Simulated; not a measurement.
**Energy of TiB along a strain of the cell**

System: TiB (2 atoms in the cell).
Method: DFT r2SCAN, scalar-relativistic, plane waves, PAW, no spin polarisation.

The 5 runs differ only in the geometry, by a strain of the cell at fixed fractional positions. Against run 3, the strain is εxx = η and εyy = η. The structure derives from an entry of the Crystallography Open Database.

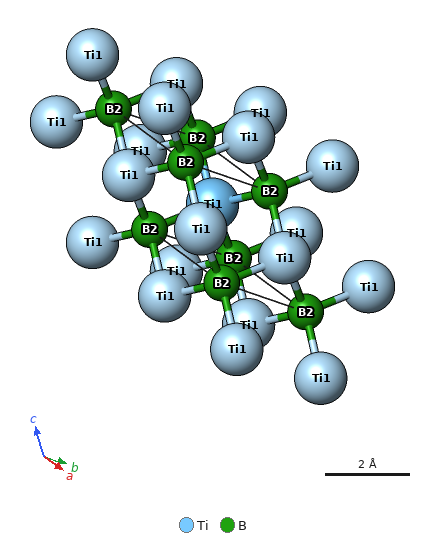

Figure 1. The structure of run 3 (ball-and-stick view of the reduced cell, seen at an oblique angle; neighbours outside the cell are drawn fainter; atoms are numbered from 1 in the order of the input). An atom can appear more than once, as a periodic image.

## Input of run 3
```yaml
crystal:
  lattice:
    - [0.0, 2.101, 2.16403]
    - [2.101, 0.0, 2.16403]
    - [2.101, 2.101, 0.0]
  atoms:
    - { symbol: Ti, position: [0.75, 0.75, 0.75] }
    - { symbol: B, position: [0.0, 0.0, 0.0] }
basis:
  ecutwfc: 500
kpoints:
  mp_grid: { grid: [20, 20, 20] }
hamiltonian:
  xc: r2scan
scf:
  occupations: { method: gaussian, width: 0.15 }
output:
  forces: true
  stress: true
  eigenvalues: true
```

Command:
```bash
dft run input.yaml --threads 1 --pin off --max-ram 2560MiB --backend cpu --events-out ev --progress --plain --runs-dir out
```

Run 4 differs from it as follows:
```diff
-    - [0.0, 2.101, 2.16403]
-    - [2.101, 0.0, 2.16403]
-    - [2.101, 2.101, 0.0]
+    - [0.0, 2.132515, 2.16403]
+    - [2.132515, 0.0, 2.16403]
+    - [2.132515, 2.132515, 0.0]
```

## Results, with one run withheld

```tsv
run	strain parameter η (%)	free energy per atom, from the lowest run given (meV)	pressure (GPa)
1	−3.0000	763.48	135.02
2	−1.5000	546.43	121.12
3	0.0000	347.60	108.35
4	1.5000	?	?
5	3.0000	0.00	85.84
```

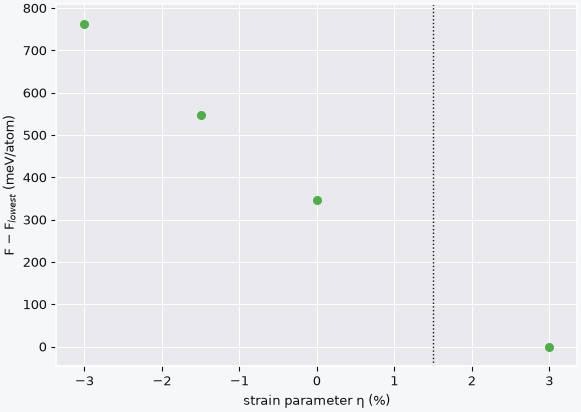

Figure 2. Free energy per atom of the runs given; the dotted line marks run 4.

What should run 4 give?

A quadratic polynomial in the coordinate, fitted to the 4 runs given, misses them by at most 0.33 meV per atom. With x = η + 0.3750, it reads F = 395.59 − 130.08 x + 3.8166 x² (meV per atom). At run 4 it gives 165.11 meV per atom, and the run itself gives 165.81. The fit has no minimum inside this range. The fit misses that run by 0.70 meV per atom.

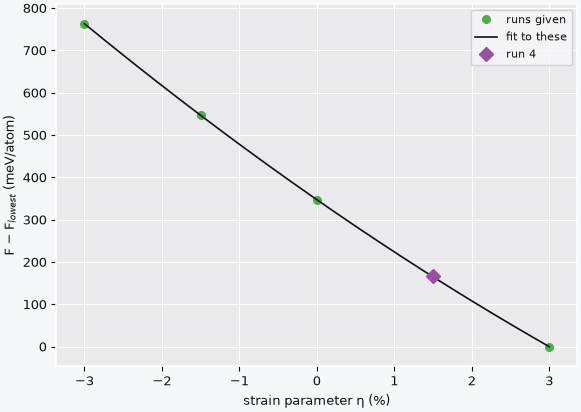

Figure 3. The fit and the withheld run.

## Output, shortened to warnings, some set-up lines, iterations and results (run 4)
```
Basis set: ecut = 500 eV, 531 PW (Γ), exchange–correlation on 96×96×96 points (64 copies of the dense FFT grid, shifted against one another)
Symmetry: 8 space group operations
k-points: 641 of 8000 (time reversal used)
Initial density: superposition of atomic densities (neutral atoms: chi_scale 0, normalization atom), corrected by the library's trained network
[...]
SCF iter   1: F=—  HF=-2657.128439 eV  |F-HF|=—  |Δ(HF+E_count)|=         —  Δρ=8.89e-3  dr2=5.45e-3  dr2_τ=2.24e-1  ethr=1.77e-3  ⟨swp⟩=4.9  Hψ=39469  notcnv=0
SCF iter   2: F=—  HF=-2657.222665 eV  |F-HF|=—  |Δ(HF+E_count)|=   9.42e-2  Δρ=6.05e-3  dr2=4.31e-3  dr2_τ=2.86e-4  ethr=3.64e-5  ⟨swp⟩=2.0  Hψ=20368  notcnv=0  defer=144
SCF iter   3: F=—  HF=-2657.224767 eV  |F-HF|=—  |Δ(HF+E_count)|=   2.10e-3  Δρ=1.54e-3  dr2=2.22e-4  dr2_τ=1.73e-5  ethr=2.88e-5  ⟨swp⟩=2.0  Hψ=9778  notcnv=0  defer=144
SCF iter   4: F=—  HF=-2657.225105 eV  |F-HF|=—  |Δ(HF+E_count)|=   3.38e-4  Δρ=2.77e-4  dr2=1.25e-5  dr2_τ=7.26e-7  ethr=1.48e-6  ⟨swp⟩=2.8  Hψ=12384  notcnv=0  defer=144
SCF iter   5: F=—  HF=-2657.225122 eV  |F-HF|=—  |Δ(HF+E_count)|=   1.66e-5  Δρ=2.88e-4  dr2=1.72e-5  dr2_τ=1.04e-6  ethr=8.35e-8  ⟨swp⟩=2.4  Hψ=13804  notcnv=0  defer=144
SCF iter   6: F=—  HF=-2657.225119 eV  |F-HF|=—  |Δ(HF+E_count)|=   2.84e-6  Δρ=4.21e-5  dr2=3.23e-7  dr2_τ=1.09e-8  ethr=8.35e-8  ⟨swp⟩=2.8  Hψ=12143  notcnv=0  defer=144
SCF iter   7: F=-2657.225119 eV  HF=-2657.225119 eV  |F-HF|=8.99e-10  |Δ(HF+E_count)|=   4.31e-7  Δρ=4.97e-6  dr2=5.24e-9  dr2_τ=2.30e-10  ethr=6.67e-10  ⟨swp⟩=6.5  Hψ=36480  …
SCF 1 converged in 7 iterations: F = -2657.225119 eV  dr2 = 5.24e-9
SCF converged after 7 iterations
Free energy (F): -2657.225119 eV
Harris-Foulkes:  -2657.225119 eV  (|F-HF|=8.99e-10)
Internal energy: -2657.215519 eV  (E = F + TS)
E sigma→0 (E₀):  -2657.220319 eV
Entropy (-TS):   -0.009600 eV (-4.800 meV/atom)
Fermi energy:    14.284572 eV
--- Per-component energies (eV) ---
  E_band       = -116.818661
  E_kinetic    = 340.050078
  E_local      = -830.627578  (includes V_loc(G=0)·N_el)
  E_nonlocal   = 25.190246
  E_hartree    = 353.484895
  E_xc         = -128.799545
  E_vxc        = -181.012029  (∫ρ·V_xc dr)
  E_paw        = -1140.825311  (= ΣΔE_a)
  E_vpaw       = -189.025430  (= ΣTr[D̂ρ^β])
  E_aug_tail   = 0.000105  (compensation charges beyond the density's cutoff)
  E_vtau       = 11.637321  (kinetic-family band-sum trace: ∫τ·v_τ [+ j·A + Jᵃ·Aᵃ] dr)
  E_ewald      = -1275.416510
  E_core_change = -0.271899  (= ΣΔE_core)
  E_smearing   = -0.009600  (= −TS)
  E_closure    = -0.000000  (closes the sum)
  Σ components = -2657.225119   (vs F -2657.225119, Δ=0.00e0)
--- Forces (eV/Å), atoms counted from 1 ---
  atom   1  Ti     0.00000000    -0.00000000     0.00000000
  atom   2  B     -0.00000000     0.00000000    -0.00000000
  max |Σ_I F_I| component: 3.61e-16 eV/Å
--- Stress (GPa, compression-positive) ---
       95.638103       0.000000       0.000000
        0.000000      95.638103       0.000000
        0.000000       0.000000      98.586646
  P = ⅓ Tr σ = 96.6210 GPa (966.210 kbar)
```

Time and hardware: 5 timed runs behind this (r2SCAN single point; inputs of 2 atoms) took 13 to 34 s of wall time each (median 29 s), on one thread of Arm Neoverse V1. The hosts were shared with other jobs. The program was a development build.
